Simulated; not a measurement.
# N on a AlN(100) slab cut from the P6_3mc phase: a line through a two-coordinate scan

One line of a two-coordinate grid on N on a AlN(100) slab cut from the P6_3mc phase (8 atoms of substrate and one adsorbate in a 1 × 1 cell): position of N9 along the second surface vector, from above N8 is varied, at position of N9 along the first surface vector, from above N8 = 0.167.

Method: DFT PBE, scalar-relativistic, plane waves, PAW.

1 further run of the same task is left out (set aside as unsound or not needed).

### 1 The structure to begin with

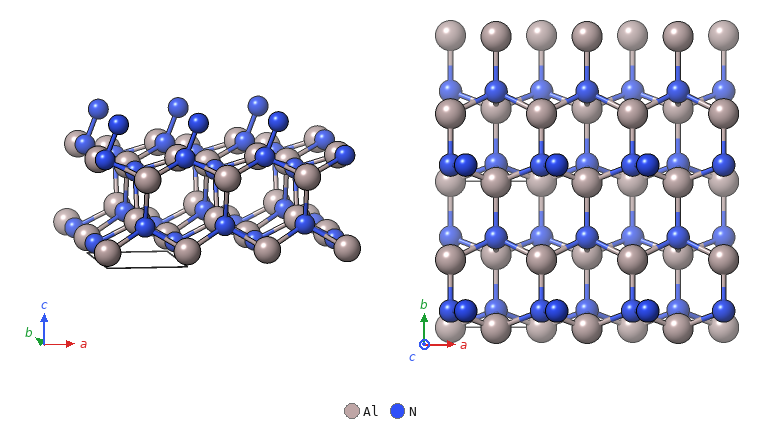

Start, viewed from the side (left, normal up) and from above (right); aluminium light grey, nitrogen blue; 3×2 surface cells, with atoms on the cell's edges repeated; the outline under the slab is one cell, and the vacuum is left out.

Structure file:

```cif
data_structure
_symmetry_space_group_name_H-M 'P1'
_symmetry_Int_Tables_number 1
_cell_length_a 3.1298
_cell_length_b 5.0173
_cell_length_c 19.0620
_cell_angle_alpha 90.000
_cell_angle_beta 90.000
_cell_angle_gamma 90.000
_cell_volume 299.33
loop_
_atom_site_label
_atom_site_type_symbol
_atom_site_symmetry_multiplicity
_atom_site_Wyckoff_symbol
_atom_site_fract_x
_atom_site_fract_y
_atom_site_fract_z
_atom_site_occupancy
Al1 Al 1 a 0.00000 0.99827 0.20984 1
N1 N 1 a 0.00000 0.61673 0.20984 1
Al2 Al 1 a 0.50000 0.49827 0.25724 1
N2 N 1 a 0.50000 0.11673 0.25724 1
Al3 Al 1 a 0.50000 0.99152 0.35770 1
N3 N 1 a 0.50000 0.61437 0.35641 1
Al4 Al 1 a 0.00000 0.46243 0.38681 1
N4 N 1 a 0.00000 0.11123 0.39671 1
N5 N 1 a 0.16667 0.11123 0.46816 1
```

This is the geometry of the first run shown, built on a cell relaxed beforehand with the same method.

### 2 What is varied

Atoms count from 1 in the order of the input.

N is moved over the surface cell; relaxed at each place: the height of the adsorbate's atoms; substrate rigid; the origin of the map has the adsorbate above N8.

- position of N9 along the first surface vector, from above N8: 6 values from 0.000 to 0.833, periodic
- position of N9 along the second surface vector, from above N8: 6 values from 0.000 to 0.833, periodic

Relaxed at each point: the height of the adsorbate's atoms; substrate rigid. Points are written as (first, second).

The two vectors of the plane (Å): (3.130, 0.000, 0.000); (0.000, 5.017, 0.000).

### 3 The run at (1/6, 0/6) of the map's two axes

The input, input.yaml:

```yaml
crystal:
  lattice:
    - [3.1297683445, 0.0, 0.0]
    - [0.0, 5.0173032419, 0.0]
    - [0.0, 0.0, 19.0620320396]
  atoms:
    - { symbol: Al, position: [0.0, 0.998271495, 0.2098412169] }
    - { symbol: "N", position: [0.0, 0.616728505, 0.2098412169] }
    - { symbol: Al, position: [0.5, 0.498271495, 0.257238383] }
    - { symbol: "N", position: [0.5, 0.116728505, 0.257238383] }
    - { symbol: Al, position: [0.5, 0.9915197257, 0.3577010219] }
    - { symbol: "N", position: [0.5, 0.6143669392, 0.3564124135] }
    - { symbol: Al, position: [0.0, 0.4624332462, 0.386809753] }
    - { symbol: "N", position: [0.0, 0.1112303975, 0.3967065014] }
    - { symbol: "N", position: [0.1666666667, 0.1112303975, 0.4681552498], spin: 3.0 }
basis:
  ecutwfc: 420
kpoints:
  mp_grid: { grid: [9, 6, 1] }
hamiltonian:
  xc: pbe
  pseudopotentials: { kind: paw, paw: { folder: soft_1 } }
scf:
  occupations: { method: gaussian, width: 0.05 }
output:
  forces: true
  eigenvalues: true
  populations: true
magnetization:
  spin_polarized: true
relax:
  adjacent_minimum: "off"
  f_tol: 0.025
  max_steps: 16
  constraints: [{ sites: [0, 1, 2, 3, 4, 5, 6, 7] }, { sites: [8], fix: xy }]
efield:
  axis: 3
  dipole_correction: true
  ramp_width: 0.04
```

The run is started by

```sh
> dft run input.yaml --threads 2 --pin off --max-ram 6144MiB --backend cpu --events-out ev --progress --plain --runs-dir out
```

Log:

```text
Warning: RAYON_NUM_THREADS=2 ignored (pool sized by the plan → 2); use --threads N
Engine: dft, aarch64-unknown-linux-gnu
Pseudopotentials: kind: paw
Pseudopotential: Al, paw, valence charge 3, recommended cutoff 420 eV (normal), <dir>
Pseudopotential: N, paw, valence charge 5, recommended cutoff 420 eV (normal), <dir>
Functional definition: PBE
  parameter kappa = 0.804
  parameter beta = 0.06672455060314922
  exchange = pbe_x(kappa = kappa, mu = beta*pi^2/3)
  correlation = pbe_c(beta = beta)
Crystal: 9 atoms, lattice volume = 299.331 Å³
Basis set: ecut = 420 eV, 5877 PW (Γ), exchange–correlation on 48×72×256 points (8 copies of the dense FFT grid, shifted against one another)
Bands: 29, of which v1, the nominal top of the filled ones, is band 19 counted from 1 (18 counted from 0)
Symmetry: 1 space group operations
k-points: 28 of 54 (time reversal used)
Non-local potential: Al, projectors of the file, l = 0: 2, l = 1: 2, l = 2: 1
Non-local potential: N, projectors of the file, l = 0: 2, l = 1: 2, l = 2: 1
PAW form: soft (Blöchl's): semilocal exchange-correlation on the pseudo side does not see the compensation charge
PAW one-centre angular grid: Al, 110 points (default); XC on 64 Gauss nodes
PAW one-centre angular grid: N, 110 points (default); XC on 64 Gauss nodes
Initial density: superposition of atomic densities (neutral atoms: chi_scale 0, normalization atom)
Starting moments: Σ|m| = 3 μB on 1 of 9 sites
Initial wavefunctions: pseudopotential atomic-orbital guess
Functional: x = pbe(κ = 0.804, μ = 0.2195149727645171), c = pbe(β = 0.06672455060314922)
SCF iter   1: F=—  HF=-4081.888818 eV  |F-HF|=—  |Δ(HF+E_count)|=         —  Δρ=5.54e-2 (↑5.22e-2 ↓5.54e-2)  dr2=3.65e1  dr2_m=1.50e0  M=1.185 μB ∫|m|=1.543 μB  β_m=0.30  ethr=3.10e-3  p=-0.000 e·Å  D=-2.65e-6 V/Å  ΔV_dip=0.00 eV  dr2_dipole=8.05e-2  V_vac-E_F(+/−)=6.53/6.53 eV  ⟨swp⟩=9.3  Hψ=10264  notcnv=0  defer=14
efield: sawtooth ramp at fractional position 0.8190 (placed from the atoms, in the widest stretch of the axis that holds none; the zero of the levels goes with the place), width 0.0400; the density the first Hamiltonian is built on has a dipole p = -0.000 e·Å; the dipole correction subtracts the counter field D = -2.65e-6 V/Å, which shifts the + side's vacuum level by +0.00 eV against the − side's; the planar-averaged density in the ramp window peaks in size at 1.3e-6 e/Å³
preconditioner: auto → LDOS  [metal: Δε(μ)=0.017 eV  Ē_g=11.884 eV  σ=0.050 eV  W_gap=0.19  n_scr=28 (ndim 8)  ℏωp=11.9 eV  f_vac=0.563  D(μ)=3.03/eV (n_scr^D=14)]
spin=Collinear: LDOS preconditioning applied to the charge; magnetization (m = ρ↑ − ρ↓) channel mixes plain (no charge-response kernel on spin).
SCF iter   2: F=—  HF=-4075.026080 eV  |F-HF|=—  |Δ(HF+E_count)|=    6.86e0  Δρ=3.61e-2 (↑2.88e-2 ↓3.61e-2)  dr2=1.23e1  dr2_m=1.00e0  M=1.012 μB ∫|m|=1.388 μB  β_m=0.30  ethr=3.10e-3  p=-0.041 e·Å  D=-2.47e-2 V/Å  ΔV_dip=0.47 eV  dr2_dipole=5.06e-1  V_vac-E_F(+/−)=6.55/6.08 eV  ⟨swp⟩=3.7  Hψ=4402  notcnv=0  defer=263  κ⁻¹=1.0e0(r=1)
preconditioner: auto → Resta (q_TF=auto, 1.926 Å⁻¹)  ε∞=2.1  [insulator: Δε(μ)=0.063 eV  Ē_g=12.248 eV  σ=0.050 eV  W_gap=0.58  n_scr=28 (ndim 8)  ℏωp=12.7 eV  f_vac=0.567  D(μ)=0.59/eV (n_scr^D=2)  ε∞_Penn≈2.1  vacuum switching on, ρ_ref=1.1e-2 e/Å³]
spin=Collinear: Resta preconditioning applied to the charge; magnetization (m = ρ↑ − ρ↓) channel mixes plain (no charge-response kernel on spin).
SCF iter   3: F=—  HF=-4073.483791 eV  |F-HF|=—  |Δ(HF+E_count)|=    1.54e0  Δρ=1.84e-2 (↑1.84e-2 ↓1.48e-2)  dr2=1.72e1  dr2_m=2.38e-1  M=1.918 μB ∫|m|=2.081 μB  β_m=0.30  ethr=3.10e-3  p=-0.358 e·Å  D=-2.16e-1 V/Å  ΔV_dip=4.12 eV  dr2_dipole=7.52e0  V_vac-E_F(+/−)=7.52/3.40 eV  ⟨swp⟩=4.5  Hψ=4193  notcnv=0  defer=251  κ⁻¹=2.2e-1(r=2)
SCF iter   4: F=—  HF=-4072.214439 eV  |F-HF|=—  |Δ(HF+E_count)|=    1.27e0  Δρ=1.81e-2 (↑1.34e-2 ↓1.81e-2)  dr2=1.42e0  dr2_m=4.35e-1  M=1.037 μB ∫|m|=1.384 μB  β_m=0.30  ethr=3.10e-3  p=-0.117 e·Å  D=-7.07e-2 V/Å  ΔV_dip=1.35 eV  dr2_dipole=2.75e-1  V_vac-E_F(+/−)=5.88/4.54 eV  ⟨swp⟩=3.9  Hψ=3088  notcnv=0  defer=278  κ⁻¹=6.8e-3(r=3)
SCF iter   5: F=—  HF=-4072.184031 eV  |F-HF|=—  |Δ(HF+E_count)|=   3.04e-2  Δρ=9.54e-3 (↑9.04e-3 ↓9.54e-3)  dr2=1.41e-1  dr2_m=1.86e-1  M=1.185 μB ∫|m|=1.435 μB  β_m=0.30  ethr=3.10e-3  p=-0.164 e·Å  D=-9.90e-2 V/Å  ΔV_dip=1.89 eV  dr2_dipole=2.53e-4  V_vac-E_F(+/−)=5.81/3.93 eV  ⟨swp⟩=2.2  Hψ=2407  notcnv=0  defer=266  κ⁻¹=5.2e-4(r=4)
SCF iter   6: F=—  HF=-4072.248203 eV  |F-HF|=—  |Δ(HF+E_count)|=   6.42e-2  Δρ=6.84e-3 (↑6.84e-3 ↓6.57e-3)  dr2=2.78e-2  dr2_m=1.16e-1  M=1.174 μB ∫|m|=1.402 μB  β_m=0.30  ethr=3.82e-4  p=-0.174 e·Å  D=-1.05e-1 V/Å  ΔV_dip=2.00 eV  dr2_dipole=3.02e-3  V_vac-E_F(+/−)=5.81/3.80 eV  ⟨swp⟩=2.9  Hψ=2581  notcnv=0  defer=266  κ⁻¹=3.2e-4(r=5)
SCF iter   7: F=—  HF=-4072.288027 eV  |F-HF|=—  |Δ(HF+E_count)|=   3.98e-2  Δρ=5.60e-3 (↑5.01e-3 ↓5.60e-3)  dr2=2.94e-2  dr2_m=7.49e-2  M=1.149 μB ∫|m|=1.366 μB  β_m=0.30  ethr=7.52e-5  p=-0.180 e·Å  D=-1.09e-1 V/Å  ΔV_dip=2.07 eV  dr2_dipole=9.87e-3  V_vac-E_F(+/−)=5.87/3.80 eV  ⟨swp⟩=2.6  Hψ=2599  notcnv=0  defer=253  κ⁻¹=6.5e-5(r=6)
SCF iter   8: F=—  HF=-4072.311487 eV  |F-HF|=—  |Δ(HF+E_count)|=   2.35e-2  Δρ=3.87e-3 (↑3.87e-3 ↓3.60e-3)  dr2=1.98e-3  dr2_m=3.80e-2  M=1.182 μB ∫|m|=1.370 μB  β_m=1.20  ethr=7.52e-5  p=-0.194 e·Å  D=-1.17e-1 V/Å  ΔV_dip=2.24 eV  dr2_dipole=5.97e-4  V_vac-E_F(+/−)=5.95/3.71 eV  ⟨swp⟩=2.4  Hψ=2092  notcnv=0  defer=251
Mixer restart at iter 8: flushing history
spin-set hold released at iteration 8 (site moments contracting): the magnetisation degrees of freedom join the quasi-Newton model from the next iteration; the mixer history was flushed
SCF iter   9: F=—  HF=-4072.345820 eV  |F-HF|=—  |Δ(HF+E_count)|=   3.43e-2  Δρ=3.48e-3 (↑9.02e-4 ↓3.48e-3)  dr2=2.06e-1  dr2_m=8.69e-3  M=1.053 μB ∫|m|=1.253 μB  β_m=1.20  ethr=5.34e-6  p=-0.187 e·Å  D=-1.13e-1 V/Å  ΔV_dip=2.16 eV  dr2_dipole=8.77e-2  V_vac-E_F(+/−)=5.99/3.83 eV  ⟨swp⟩=3.1  Hψ=4079  notcnv=0  defer=249  κ⁻¹=1.0e0(r=1)
density mixer auto → broyden: no gap read (density of states about μ 0.56 of a free-electron gas's, 28 screened modes)
SCF iter  10: F=—  HF=-4072.338660 eV  |F-HF|=—  |Δ(HF+E_count)|=   7.16e-3  Δρ=1.73e-3 (↑6.24e-4 ↓1.73e-3)  dr2=3.62e-2  dr2_m=2.40e-3  M=1.112 μB ∫|m|=1.285 μB  β_m=1.20  ethr=5.34e-6  p=-0.198 e·Å  D=-1.20e-1 V/Å  ΔV_dip=2.29 eV  dr2_dipole=1.46e-2  V_vac-E_F(+/−)=6.05/3.76 eV  ⟨swp⟩=2.2  Hψ=2173  notcnv=0  defer=245  κ⁻¹=1.7e-2(r=2)
SCF iter  11: F=—  HF=-4072.340948 eV  |F-HF|=—  |Δ(HF+E_count)|=   2.29e-3  Δρ=4.61e-4 (↑3.44e-4 ↓4.61e-4)  dr2=1.18e-3  dr2_m=6.66e-5  M=1.161 μB ∫|m|=1.297 μB  β_m=1.20  ethr=5.34e-6  p=-0.207 e·Å  D=-1.25e-1 V/Å  ΔV_dip=2.38 eV  dr2_dipole=1.39e-4  V_vac-E_F(+/−)=6.09/3.71 eV  ⟨swp⟩=2.0  Hψ=2499  notcnv=0  defer=245  κ⁻¹=5.1e-4(r=3)
SCF iter  12: F=—  HF=-4072.343831 eV  |F-HF|=—  |Δ(HF+E_count)|=   2.88e-3  Δρ=5.02e-4 (↑2.50e-4 ↓5.02e-4)  dr2=3.45e-3  dr2_m=8.07e-5  M=1.148 μB ∫|m|=1.274 μB  β_m=1.20  ethr=3.18e-6  p=-0.206 e·Å  D=-1.24e-1 V/Å  ΔV_dip=2.37 eV  dr2_dipole=1.27e-3  V_vac-E_F(+/−)=6.09/3.72 eV  ⟨swp⟩=2.0  Hψ=2469  notcnv=0  defer=246  κ⁻¹=1.9e-4(r=4)
SCF iter  13: F=—  HF=-4072.345355 eV  |F-HF|=—  |Δ(HF+E_count)|=   1.52e-3  Δρ=1.29e-4 (↑1.10e-4 ↓1.29e-4)  dr2=2.72e-4  dr2_m=1.64e-5  M=1.170 μB ∫|m|=1.280 μB  β_m=1.20  ethr=3.18e-6  p=-0.209 e·Å  D=-1.27e-1 V/Å  ΔV_dip=2.41 eV  dr2_dipole=1.02e-4  V_vac-E_F(+/−)=6.11/3.69 eV  ⟨swp⟩=2.0  Hψ=2432  notcnv=0  defer=246  κ⁻¹=6.5e-5(r=5)
SCF iter  14: F=—  HF=-4072.345406 eV  |F-HF|=—  |Δ(HF+E_count)|=   5.14e-5  Δρ=4.85e-5 (↑3.05e-5 ↓4.85e-5)  dr2=2.26e-5  dr2_m=2.50e-6  M=1.171 μB ∫|m|=1.281 μB  β_m=1.20  ethr=7.36e-7  p=-0.209 e·Å  D=-1.26e-1 V/Å  ΔV_dip=2.41 eV  dr2_dipole=8.65e-6  V_vac-E_F(+/−)=6.10/3.70 eV  ⟨swp⟩=1.3  Hψ=1618  notcnv=0  defer=246  κ⁻¹=2.1e-5(r=6)
SCF iter  15: F=—  HF=-4072.345421 eV  |F-HF|=—  |Δ(HF+E_count)|=   1.48e-5  Δρ=3.97e-5 (↑2.04e-5 ↓3.97e-5)  dr2=7.31e-6  dr2_m=1.03e-6  M=1.174 μB ∫|m|=1.284 μB  β_m=1.20  ethr=4.22e-8  p=-0.209 e·Å  D=-1.26e-1 V/Å  ΔV_dip=2.41 eV  dr2_dipole=2.06e-6  V_vac-E_F(+/−)=6.10/3.69 eV  ⟨swp⟩=20.6  Hψ=12366  notcnv=0  κ⁻¹=1.3e-6(r=7)
SCF iter  16: F=-4072.345425 eV  HF=-4072.345429 eV  |F-HF|=4.77e-6  |Δ(HF+E_count)|=   8.44e-6  Δρ=2.54e-5 (↑1.36e-5 ↓2.54e-5)  dr2=5.56e-6  dr2_m=3.88e-7  M=1.177 μB ∫|m|=1.286 μB  ethr=1.97e-8  p=-0.209 e·Å  D=-1.26e-1 V/Å  ΔV_dip=2.41 eV  dr2_dipole=1.98e-6  V_vac-E_F(+/−)=6.10/3.69 eV  ⟨swp⟩=7.6  Hψ=7386  notcnv=0
SCF 1 converged in 16 iterations: F = -4072.345425 eV  dr2 = 5.56e-6
relax step   1: F+E_penalty+E_count = -4072.34542453 eV  Δ(F+E_penalty+E_count) = +0.000e0 eV  max|allowed force component| = 5.053e-1 eV/Å  Δτ_max = 0.0000 Å  (16 SCF iters, dr2 threshold 1.56e-5 eV, accepted)
[... 15 lines left out ...]
relax step   2: F+E_penalty+E_count = -4072.34970368 eV  Δ(F+E_penalty+E_count) = -4.279e-3 eV  max|allowed force component| = 3.489e-1 eV/Å  Δτ_max = 0.0100 Å  (6 SCF iters, dr2 threshold 1.60e-5 eV, accepted)
[... 16 lines left out ...]
relax step   3: F+E_penalty+E_count = -4072.35332256 eV  Δ(F+E_penalty+E_count) = -3.619e-3 eV  max|allowed force component| = 2.758e-2 eV/Å  Δτ_max = 0.0220 Å  (9 SCF iters, dr2 threshold 7.61e-6 eV, accepted)
[... 11 lines left out ...]
relax step   4: F+E_penalty+E_count = -4072.35334434 eV  Δ(F+E_penalty+E_count) = -2.178e-5 eV  max|allowed force component| = 6.295e-4 eV/Å  Δτ_max = 0.0015 Å  (6 SCF iters, accepted)
SCF converged after 6 iterations
Magnetization: 1.1772 μB (19.0886 up, 17.9114 down)
Absolute magnetization: 1.2863 μB (∫|ρ↑−ρ↓|, with the PAW one-centre terms)
Spin contamination: 0.0220 ħ² per cell (⟨S²⟩ above its minimum at these occupations)
Per-site moments (μB) at R_I (Å): [(0.0016128077579200528, 0.7846595501556954), (0.00429276666966752, 0.7846595501556956), (-0.0003002505549803608, 0.7846595501556956), (0.007281673111327821, 0.7846595501556954), (0.014478543827142486, 0.7563994903212699), (0.006190578134225648, 0.7567666138438721), (-0.0010966874511930914, 0.7310164572814282), (0.05875146156585069, 0.589874898014836), (0.5086058381454717, 0.589874898014836)]
Free energy (F): -4072.353344 eV
Harris-Foulkes:  -4072.353344 eV  (|F-HF|=1.99e-7)
Internal energy: -4072.349398 eV  (E = F + TS)
E sigma→0 (E₀):  -4072.351371 eV
Entropy (-TS):   -0.003946 eV (-0.438 meV/atom)
Fermi energy:    -0.443234 eV
Dipole field:    D = -0.124391 V/Å  (p = -0.205768 e·Å, saw-weighted, corrected)
Work function:   Φ+ = 6.0673 eV   Φ− = 3.6962 eV
Levels:          The Fermi level and band energies are counted from a zero that moves with the ramp; work functions are not
--- Per-component energies (eV) ---
  E_band       = -297.719665
  E_kinetic    = 739.650504
  E_local      = -12927.531576  (includes V_loc(G=0)·N_el)
  E_nonlocal   = 215.626052
  E_hartree    = 6142.092973
  E_xc         = -448.729005
  E_vxc        = -493.806595  (∫ρ·V_xc dr)
  E_paw        = -2517.572836  (= ΣΔE_a)
  E_vpaw       = -114.730786  (= ΣTr[D̂ρ^β])
  E_aug_tail   = 0.004264  (compensation charges beyond the density's cutoff)
  E_efield     = 0.012798  (sawtooth field / dipole correction)
  E_vefield    = -1.099254  (∫n·V_field dr)
  E_ewald      = 4724.097428
  E_smearing   = -0.003946  (= −TS)
  E_closure    = -0.000000  (closes the sum)
  Σ components = -4072.353344   (vs F -4072.353344, Δ=0.00e0)
--- Forces (eV/Å), atoms counted from 1 ---
  atom   1  Al    -0.00193254    -1.65134401     1.59010595
  atom   2  N      0.00340402     0.59986997     1.01185389
  atom   3  Al     0.00768183     0.95990261    -2.22574773
  atom   4  N      0.11807475     0.18820765     0.23110134
  atom   5  Al     0.16217764    -1.43211554    -1.26331554
  atom   6  N      0.00371061    -0.16800028     0.05795171
  atom   7  Al     0.19314054     1.64254732     1.75827480
  atom   8  N     -0.48519512    -1.25501755    -1.16061815
  atom   9  N     -0.00106820     1.11588023     0.00062951
  max |Σ_I F_I| component: 2.36e-4 eV/Å
--- Band table (eV; the first three rows and the last of 56) ---
  k-point 0 ↑: bands = ["-20.5911", "-17.3856", "-16.4615", "-14.4457", "-12.9142", "-9.0983", "-7.4824", "-6.9019", "-6.5803", "-6.2232", "-5.3088", "-5.0652", "-4.8302", "-4.1276", "-3.4363", "-2.4468", "-2.2364", "-1.6412", "-1.0002", "-0.7454", "1.1049", "2.5807", "3.1541", "3.4879", "3.8041", "4.5373", "4.9597", "5.3976", "5.7755"]
[... 3 lines left out ...]
--- Relaxed structure (4 steps of the walk, 4 accepted, 0 SCFs on fresh bases) ---
  F+E_penalty+E_count = -4072.35334434 eV   max|allowed force component| = 6.295e-4 eV/Å
  atoms:
    - { symbol: Al, position: [0.0, 0.998271495, 0.2098412169] }
    - { symbol: N, position: [0.0, 0.616728505, 0.2098412169] }
    - { symbol: Al, position: [0.5, 0.49827149499999995, 0.257238383] }
    - { symbol: N, position: [0.5, 0.11672850499999998, 0.257238383] }
    - { symbol: Al, position: [0.5, 0.9915197257, 0.3577010219] }
    - { symbol: N, position: [0.5, 0.6143669392, 0.3564124135] }
    - { symbol: Al, position: [0.0, 0.4624332462, 0.386809753] }
    - { symbol: N, position: [0.0, 0.11123039750000001, 0.3967065014] }
    - { symbol: N, position: [0.16666666670000002, 0.11123039750000001, 0.46655564737056693] }
--- Löwdin populations: 9 sites ---
  site symbol       q [e]    m [muB]
     0     Al      1.9475     0.0128
     1      N      5.9541     0.0054
     2     Al      1.9991    -0.0024
     3      N      6.0062     0.0102
     4     Al      1.8854     0.0344
     5      N      6.0317     0.0073
     6     Al      1.8408    -0.0453
     7      N      5.6788     0.0971
     8      N      5.2969     1.0388
  spilling = 0.009713 (of n_electrons = 37.000000)
```

Run time: 3.7 min. Hardware: 2 threads of Arm Neoverse N1, shared host; peak memory 0.72 GiB.

The steps of the relaxation:

```csv
step,energy from step 1 (eV/cell),largest force component (eV/Å)
1,0.0000,0.5053
2,-0.0043,0.3489
3,-0.0079,0.0276
4,-0.0079,0.0006
```

Step 1 is the start.

A dipole layer in the vacuum cancels the field that periodic copies would set up if the slab's two faces differ.

Atoms 1, 2, 3, 4, 5, 6, 7, 8, counted from 1, stay fixed.

Read from this run: work function 6.07 eV (top face), 3.70 eV (bottom face); dipole along +c -0.206 e·Å per cell.

[end of part 1 of 4]
